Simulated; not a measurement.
# Preparing AlPO4 (P3_121) as a host crystal, part 3 of 3

Aim: the runs on the perfect crystal AlPO4 (P3_121) that a defect calculation needs first.

Plane-wave PAW DFT, LDA; relaxation of the host's cell and atoms (the session's first sound run).

So far: Starting point; Host cell relaxation; Primitive cell on a dense mesh; Self-consistent run; Defect free supercell relaxed from its symmetric sites.

## Step 6: Defect free supercell relaxed from displaced atoms

This step: plane-wave PAW DFT, LDA; relaxation of the defect-free supercell from random displacements, a test of the host's stability.

Contents of pristine.rattled/input.yaml:

```yaml
crystal:
  lattice:
    - [9.7710132992, 5.71e-08, 0.0]
    - [-4.885506699, 8.4619457092, 0.0]
    - [0.0, 0.0, 10.8476366145]
  atoms:
    - { symbol: Al, position: [0.2307286312, 0.0, 0.3333333333] }
    - { symbol: Al, position: [0.0, 0.2307286312, 0.6666666667] }
    - { symbol: Al, position: [0.2692713688, 0.2692713688, 0.0] }
    - { symbol: P, position: [0.230281473, 0.0, 0.8333333333] }
    - { symbol: P, position: [0.0, 0.230281473, 0.1666666667] }
    - { symbol: P, position: [0.269718527, 0.269718527, 0.5] }
    - { symbol: O, position: [0.1331602813, 0.2054778404, 0.1197085146] }
    - { symbol: O, position: [0.2945221596, 0.4276824408, 0.4530418479] }
    - { symbol: O, position: [0.0723175592, 0.3668397188, 0.7863751813] }
    - { symbol: O, position: [0.4276824408, 0.2945221596, 0.5469581521] }
    - { symbol: O, position: [0.3668397188, 0.0723175592, 0.2136248187] }
    - { symbol: O, position: [0.2054778404, 0.1331602813, 0.8802914854] }
    - { symbol: O, position: [0.207496055, 0.15052656, 0.3942738334] }
    - { symbol: O, position: [0.34947344, 0.056969495, 0.7276071667] }
    - { symbol: O, position: [0.443030505, 0.292503945, 0.0609405] }
    - { symbol: O, position: [0.056969495, 0.34947344, 0.2723928333] }
    - { symbol: O, position: [0.292503945, 0.443030505, 0.9390595] }
    - { symbol: O, position: [0.15052656, 0.207496055, 0.6057261666] }
    - { symbol: Al, position: [0.2307286312, 0.5, 0.3333333333] }
    - { symbol: Al, position: [0.0, 0.7307286312, 0.6666666667] }
    - { symbol: Al, position: [0.2692713688, 0.7692713688, 0.0] }
    - { symbol: P, position: [0.230281473, 0.5, 0.8333333333] }
    - { symbol: P, position: [0.0, 0.730281473, 0.1666666667] }
    - { symbol: P, position: [0.269718527, 0.769718527, 0.5] }
    - { symbol: O, position: [0.1331602813, 0.7054778404, 0.1197085146] }
    - { symbol: O, position: [0.2945221596, 0.9276824408, 0.4530418479] }
    - { symbol: O, position: [0.0723175592, 0.8668397188, 0.7863751813] }
    - { symbol: O, position: [0.4276824408, 0.7945221596, 0.5469581521] }
    - { symbol: O, position: [0.3668397188, 0.5723175592, 0.2136248187] }
    - { symbol: O, position: [0.2054778404, 0.6331602812, 0.8802914854] }
    - { symbol: O, position: [0.207496055, 0.65052656, 0.3942738334] }
    - { symbol: O, position: [0.34947344, 0.556969495, 0.7276071667] }
    - { symbol: O, position: [0.443030505, 0.792503945, 0.0609405] }
    - { symbol: O, position: [0.056969495, 0.84947344, 0.2723928333] }
    - { symbol: O, position: [0.292503945, 0.943030505, 0.9390595] }
    - { symbol: O, position: [0.15052656, 0.707496055, 0.6057261666] }
    - { symbol: Al, position: [0.7307286312, 0.0, 0.3333333333] }
    - { symbol: Al, position: [0.5, 0.2307286312, 0.6666666667] }
    - { symbol: Al, position: [0.7692713688, 0.2692713688, 0.0] }
    - { symbol: P, position: [0.730281473, 0.0, 0.8333333333] }
    - { symbol: P, position: [0.5, 0.230281473, 0.1666666667] }
    - { symbol: P, position: [0.769718527, 0.269718527, 0.5] }
    - { symbol: O, position: [0.6331602812, 0.2054778404, 0.1197085146] }
    - { symbol: O, position: [0.7945221596, 0.4276824408, 0.4530418479] }
    - { symbol: O, position: [0.5723175592, 0.3668397188, 0.7863751813] }
    - { symbol: O, position: [0.9276824408, 0.2945221596, 0.5469581521] }
    - { symbol: O, position: [0.8668397188, 0.0723175592, 0.2136248187] }
    - { symbol: O, position: [0.7054778404, 0.1331602813, 0.8802914854] }
    - { symbol: O, position: [0.707496055, 0.15052656, 0.3942738334] }
    - { symbol: O, position: [0.84947344, 0.056969495, 0.7276071667] }
    - { symbol: O, position: [0.943030505, 0.292503945, 0.0609405] }
    - { symbol: O, position: [0.556969495, 0.34947344, 0.2723928333] }
    - { symbol: O, position: [0.792503945, 0.443030505, 0.9390595] }
    - { symbol: O, position: [0.65052656, 0.207496055, 0.6057261666] }
    - { symbol: Al, position: [0.7307286312, 0.5, 0.3333333333] }
    - { symbol: Al, position: [0.5, 0.7307286312, 0.6666666667] }
    - { symbol: Al, position: [0.7692713688, 0.7692713688, 0.0] }
    - { symbol: P, position: [0.730281473, 0.5, 0.8333333333] }
    - { symbol: P, position: [0.5, 0.730281473, 0.1666666667] }
    - { symbol: P, position: [0.769718527, 0.769718527, 0.5] }
    - { symbol: O, position: [0.6331602812, 0.7054778404, 0.1197085146] }
    - { symbol: O, position: [0.7945221596, 0.9276824408, 0.4530418479] }
    - { symbol: O, position: [0.5723175592, 0.8668397188, 0.7863751813] }
    - { symbol: O, position: [0.9276824408, 0.7945221596, 0.5469581521] }
    - { symbol: O, position: [0.8668397188, 0.5723175592, 0.2136248187] }
    - { symbol: O, position: [0.7054778404, 0.6331602812, 0.8802914854] }
    - { symbol: O, position: [0.707496055, 0.65052656, 0.3942738334] }
    - { symbol: O, position: [0.84947344, 0.556969495, 0.7276071667] }
    - { symbol: O, position: [0.943030505, 0.792503945, 0.0609405] }
    - { symbol: O, position: [0.556969495, 0.84947344, 0.2723928333] }
    - { symbol: O, position: [0.792503945, 0.943030505, 0.9390595] }
    - { symbol: O, position: [0.65052656, 0.707496055, 0.6057261666] }
basis:
  ecutwfc: 420
  xc_grid: 2
hamiltonian:
  xc: lda
kpoints:
  mp_grid: { grid: [1, 1, 1] }
scf:
  occupations: { method: fermi_dirac, width: 0.01 }
  max_iter: 80
output:
  forces: true
relax:
  f_tol: 0.01
  max_steps: 120
  random_displacement: { amplitude: 0.08, seed: 57 }
checkpoint:
  write: "../pristine.rattled.run"
  compress: false
  write_wavefunctions: false
  write_every: 100000
```

Run with:

```bash
$ dft run input.yaml --threads 4 --pin off --max-ram 7536MiB --backend cpu --events-out ev --progress --plain --runs-dir out
```

Numbers of over 12 decimals in the logs are rounded to 6 here.

Log:

```text
[...]
Crystal: 72 atoms, lattice volume = 896.902 Å³
Basis set: ecut = 420 eV, 17605 PW (Γ), exchange–correlation on 144×144×150 points (8 copies of the dense FFT grid, shifted against one another)
Bands: 264, of which v1, the nominal top of the filled ones, is band 192 counted from 1 (191 counted from 0)
Symmetry: 1 space group operations
k-points: 1
[...]
SCF iter   1: F=—  HF=-41584.305111 eV  |F-HF|=—  |Δ(HF+E_count)|=         —  Δρ=1.32e-2  dr2=1.43e0  ethr=1.77e-3  ⟨swp⟩=7.0  Hψ=1387  notcnv=0  defer=54
[...]
SCF iter   8: F=-41583.872106 eV  HF=-41583.872106 eV  |F-HF|=2.63e-8  |Δ(HF+E_count)|=   7.85e-7  Δρ=5.55e-6  dr2=1.90e-7  ethr=6.51e-10  ⟨swp⟩=5.0  Hψ=792  notcnv=0
SCF 1 converged in 8 iterations: F = -41583.872106 eV  dr2 = 1.90e-7
[...]
relax step   1: F+E_penalty+E_count = -41583.87210617 eV  Δ(F+E_penalty+E_count) = +0.000e0 eV  max|allowed force component| = 7.940e0 eV/Å  Δτ_max = 0.0000 Å  (8 SCF iters, dr2 threshold 2.50e-6 eV, accepted)
[...]
relax step   2: F+E_penalty+E_count = -41588.25680295 eV  Δ(F+E_penalty+E_count) = -4.385e0 eV  max|allowed force component| = 5.380e0 eV/Å  Δτ_max = 0.0597 Å  (6 SCF iters, dr2 threshold 1.00e-4 eV, accepted)
relax step   3: F+E_penalty+E_count = -41591.45618059 eV  Δ(F+E_penalty+E_count) = -3.199e0 eV  max|allowed force component| = 1.986e-1 eV/Å  Δτ_max = 0.0861 Å  (7 SCF iters, dr2 threshold 1.00e-4 eV, accepted)
relax step   4: F+E_penalty+E_count = -41591.47599674 eV  Δ(F+E_penalty+E_count) = -1.982e-2 eV  max|allowed force component| = 6.325e-3 eV/Å  Δτ_max = 0.0400 Å  (6 SCF iters, dr2 threshold 2.46e-6 eV, accepted)
[...]
SCF iter   4: F=-41591.475998 eV  HF=-41591.475998 eV  |F-HF|=4.70e-9  |Δ(HF+E_count)|=   2.21e-8  Δρ=9.85e-7  dr2=7.20e-9  ethr=2.60e-11  ⟨swp⟩=5.0  Hψ=749  notcnv=0
SCF 5 converged in 4 iterations: F = -41591.475998 eV  dr2 = 7.20e-9
relax step   5: F+E_penalty+E_count = -41591.47599751 eV  Δ(F+E_penalty+E_count) = -7.703e-7 eV  max|allowed force component| = 6.500e-3 eV/Å  Δτ_max = 0.0000 Å  (4 SCF iters, accepted)
SCF converged after 4 iterations
Free energy (F): -41591.475998 eV
[...]
Internal energy: -41591.475998 eV  (E = F + TS)
E sigma→0 (E₀):  -41591.475998 eV
Fermi energy:    5.121726 eV
[...]
--- Forces (eV/Å), atoms counted from 1 ---
  atom   1  Al     0.00037319    -0.00031745    -0.00327569
  atom   2  Al     0.00063323    -0.00130059    -0.00514135
  atom   3  Al     0.00133899    -0.00457843     0.00093733
  atom   4  P      0.00035544     0.00017965     0.00177908
  atom   5  P      0.00140419    -0.00097837    -0.00231128
  atom   6  P      0.00020775    -0.00119345     0.00326896
  atom   7  O      0.00182148     0.00201093    -0.00057232
  atom   8  O     -0.00000457     0.00147809    -0.00036205
  atom   9  O     -0.00331013     0.00228836    -0.00139497
  atom  10  O     -0.00232156     0.00149510    -0.00085856
  atom  11  O     -0.00171268    -0.00006788     0.00346787
  atom  12  O     -0.00092083    -0.00142082     0.00485163
  atom  13  O      0.00105264    -0.00020230     0.00036870
  atom  14  O     -0.00026300    -0.00116962    -0.00151263
  atom  15  O     -0.00172185     0.00272493     0.00437381
  atom  16  O      0.00020640     0.00296389     0.00012739
  atom  17  O      0.00198417    -0.00120079    -0.00413263
  atom  18  O     -0.00206121     0.00052256    -0.00150046
  atom  19  Al     0.00151210    -0.00006338     0.00203518
  atom  20  Al    -0.00048012    -0.00187000    -0.00080587
  atom  21  Al    -0.00038952    -0.00233514    -0.00140989
  atom  22  P     -0.00367652    -0.00193531    -0.00291049
  atom  23  P     -0.00342980     0.00117802    -0.00062565
  atom  24  P     -0.00010618    -0.00128431     0.00128887
  atom  25  O      0.00058249     0.00179422     0.00186387
  atom  26  O     -0.00004277     0.00106974    -0.00045385
  atom  27  O      0.00226048    -0.00091834     0.00183329
  atom  28  O      0.00183158     0.00117231    -0.00170477
  atom  29  O     -0.00165907     0.00010304     0.00487598
  atom  30  O     -0.00185435     0.00143501     0.00127781
  atom  31  O     -0.00227582    -0.00146290     0.00213189
  atom  32  O      0.00129891     0.00312670     0.00036738
  atom  33  O      0.00006751     0.00125979     0.00287532
  atom  34  O     -0.00042355     0.00399061    -0.00040264
  atom  35  O      0.00519212    -0.00247047     0.00134264
  atom  36  O      0.00006565    -0.00056646    -0.00201554
  atom  37  Al     0.00265807    -0.00289199     0.00097823
  atom  38  Al    -0.00136111    -0.00073231     0.00183553
  atom  39  Al     0.00290265     0.00319984    -0.00050594
  atom  40  P     -0.00052261    -0.00129947    -0.00415544
[...]
atom  61  O      0.00333432    -0.00106973     0.00298869
  atom  62  O     -0.00079304     0.00451323    -0.00127757
  atom  63  O     -0.00427608     0.00150663    -0.00219528
  atom  64  O      0.00075221     0.00197197     0.00004206
  atom  65  O      0.00009774    -0.00127500     0.00211335
  atom  66  O     -0.00040194    -0.00081708    -0.00063386
  atom  67  O      0.00209032     0.00018420    -0.00035696
  atom  68  O     -0.00161076     0.00062719     0.00138079
  atom  69  O     -0.00033119     0.00158911     0.00140653
  atom  70  O     -0.00061953     0.00218209    -0.00252786
  atom  71  O     -0.00093338    -0.00339528    -0.00307278
  atom  72  O     -0.00104377    -0.00065119    -0.00060995
  max |Σ_I F_I| component: 1.20e-5 eV/Å
--- Relaxed structure (5 steps of the walk, 5 accepted, 0 SCFs on fresh bases) ---
  F+E_penalty+E_count = -41591.47599751 eV   max|allowed force component| = 6.500e-3 eV/Å
  atoms:
    - { symbol: Al, position: [0.230173, -0.000979, 0.334175] }
    - { symbol: Al, position: [0.000181, 0.230662, 0.667551] }
    - { symbol: Al, position: [0.268845, 0.269108, 0.000779] }
    - { symbol: P, position: [0.229971, 0.000226, 0.833804] }
    - { symbol: P, position: [-0.000666, 0.230075, 0.167258] }
    - { symbol: P, position: [0.269350, 0.269020, 0.500386] }
    - { symbol: O, position: [0.132149, 0.204958, 0.119984] }
    - { symbol: O, position: [0.294426, 0.426876, 0.453012] }
    - { symbol: O, position: [0.072556, 0.366546, 0.787311] }
    - { symbol: O, position: [0.427314, 0.293818, 0.547298] }
    - { symbol: O, position: [0.366194, 0.071371, 0.214468] }
    - { symbol: O, position: [0.205344, 0.133474, 0.880781] }
    - { symbol: O, position: [0.206591, 0.149362, 0.394991] }
    - { symbol: O, position: [0.349882, 0.057168, 0.728603] }
    - { symbol: O, position: [0.442258, 0.291783, 0.061902] }
    - { symbol: O, position: [0.056596, 0.349359, 0.272917] }
    - { symbol: O, position: [0.292645, 0.443268, 0.940261] }
    - { symbol: O, position: [0.150434, 0.207267, 0.606307] }
    - { symbol: Al, position: [0.230482, 0.499640, 0.333814] }
    - { symbol: Al, position: [-0.000273, 0.730586, 0.667251] }
    - { symbol: Al, position: [0.268631, 0.769099, 0.000553] }
    - { symbol: P, position: [0.230415, 0.499840, 0.834273] }
    - { symbol: P, position: [-0.000662, 0.729475, 0.167340] }
    - { symbol: P, position: [0.269512, 0.769202, 0.500977] }
    - { symbol: O, position: [0.132101, 0.704390, 0.119908] }
    - { symbol: O, position: [0.294437, 0.927092, 0.453755] }
    - { symbol: O, position: [0.072106, 0.867694, 0.786188] }
    - { symbol: O, position: [0.427360, 0.794189, 0.548317] }
    - { symbol: O, position: [0.366474, 0.572361, 0.214110] }
    - { symbol: O, position: [0.205459, 0.633008, 0.880912] }
    - { symbol: O, position: [0.207431, 0.649961, 0.395299] }
    - { symbol: O, position: [0.349632, 0.556448, 0.728582] }
    - { symbol: O, position: [0.442494, 0.793009, 0.061731] }
    - { symbol: O, position: [0.056529, 0.848331, 0.273291] }
    - { symbol: O, position: [0.291291, 0.942638, 0.939726] }
    - { symbol: O, position: [0.150102, 0.706989, 0.606549] }
    - { symbol: Al, position: [0.730283, -0.000383, 0.334102] }
    - { symbol: Al, position: [0.499919, 0.230869, 0.667271] }
    - { symbol: Al, position: [0.768405, 0.268710, 0.000599] }
    - { symbol: P, position: [0.730469, -8.131930558209808e-5, 0.834018] }
    - { symbol: P, position: [0.499260, 0.229287, 0.167411] }
    - { symbol: P, position: [0.769795, 0.269590, 0.501000] }
    - { symbol: O, position: [0.632050, 0.204187, 0.120067] }
    - { symbol: O, position: [0.794727, 0.427384, 0.453561] }
    - { symbol: O, position: [0.571924, 0.367751, 0.786383] }
    - { symbol: O, position: [0.927760, 0.294645, 0.548108] }
    - { symbol: O, position: [0.866379, 0.072199, 0.214482] }
    - { symbol: O, position: [0.705135, 0.132778, 0.880848] }
    - { symbol: O, position: [0.707344, 0.150016, 0.395548] }
    - { symbol: O, position: [0.849466, 0.056823, 0.728165] }
    - { symbol: O, position: [0.942243, 0.292419, 0.061707] }
    - { symbol: O, position: [0.556550, 0.348387, 0.273197] }
    - { symbol: O, position: [0.791097, 0.442314, 0.939878] }
    - { symbol: O, position: [0.650659, 0.207748, 0.606755] }
    - { symbol: Al, position: [0.730258, 0.499114, 0.333998] }
    - { symbol: Al, position: [0.499991, 0.730252, 0.667638] }
    - { symbol: Al, position: [0.769093, 0.769504, 0.000757] }
    - { symbol: P, position: [0.729854, 0.500113, 0.834047] }
    - { symbol: P, position: [0.499444, 0.730461, 0.167233] }
    - { symbol: P, position: [0.769080, 0.768764, 0.500441] }
    - { symbol: O, position: [0.632473, 0.705708, 0.119964] }
    - { symbol: O, position: [0.794044, 0.926654, 0.453273] }
    - { symbol: O, position: [0.572671, 0.866365, 0.787236] }
    - { symbol: O, position: [0.927043, 0.793594, 0.547370] }
    - { symbol: O, position: [0.866154, 0.571517, 0.214223] }
    - { symbol: O, position: [0.705338, 0.633372, 0.881144] }
    - { symbol: O, position: [0.706490, 0.649316, 0.394898] }
    - { symbol: O, position: [0.849740, 0.557043, 0.728816] }
    - { symbol: O, position: [0.942506, 0.792282, 0.061940] }
    - { symbol: O, position: [0.556379, 0.849404, 0.273132] }
    - { symbol: O, position: [0.793229, 0.943609, 0.939829] }
    - { symbol: O, position: [0.650096, 0.706728, 0.606302] }
```

The job ended after 36 s (4 threads of Arm Neoverse N1, shared host; peak memory 0.96 GiB).

Relaxation path:

```csv
step,energy less that of the first step (eV),largest force component (eV/Å)
1,0.0000,7.9404
2,-4.3847,5.3795
3,-7.5841,0.1986
4,-7.6039,0.0063
5,-7.6039,0.0065
```

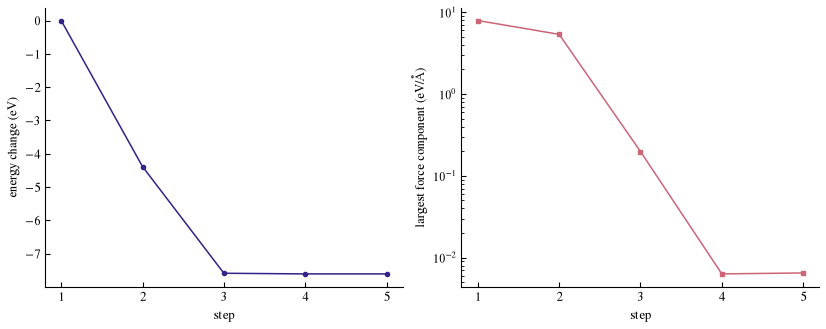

Energy and largest force along the relaxation.

The atoms that moved most (Å, from the sites as typed, ahead of the random displacement, the mean shift of all atoms taken out):

```csv
atom,dx,dy,dz,length
O27,-0.005,0.010,-0.010,0.015
O45,-0.007,0.011,-0.007,0.014
O8,0.005,-0.004,-0.008,0.010
O71,0.006,0.008,0.001,0.010
O33,-0.006,0.007,0.001,0.009
O43,-0.003,-0.008,-0.004,0.009
O53,-0.009,-0.003,0.001,0.009
O61,-0.006,0.005,-0.005,0.009
```

The relaxation ends 106 meV an atom lower than the displaced start, with a largest force component of 0.0065 eV/Å.

## Step 7: Outcome

| Property | Result |
| --- | --- |
| primitive cell vectors, lengths | 4.886, 4.886, 10.848 Å |
| supercell relaxed in its symmetry less the displaced and relaxed one | 0.000 eV |
| energy an atom at the zone centre alone less that on the dense mesh | 0.001 eV |

What this shows: Step 2: The cell shrank by 3.2 % in volume. Step 2: From the first step to the last the energy fell by 0.029 eV, across changes of basis, and the largest move was 0.06 Å (O8 and 5 other atoms alike). Step 6: The energy fell by 7.604 eV from the randomly displaced start; against the sites as typed, O27 ends farthest off, by 0.01 Å, once the mean shift is taken out. The displaced cell ends within 0.01 eV of the symmetric one relaxed in its symmetry, so no lower structure shows in this supercell. All at zero temperature.

[Logs are printed without paths, hosts, clocks, repeated set-up lines and the standing remarks that a program may print on its own settings, such as how far it seeks lower states.]

[Hosts, paths, dates, database ids (printed as entryN), source tags and the programs' standing remarks are cut or masked in the printed files.]

[Runs of the host that timed out are not shown.]

[For some hosts the program warned that the k-mesh of the response run may be too coarse for force constants and the static dielectric constant; such warnings are not always shown.]
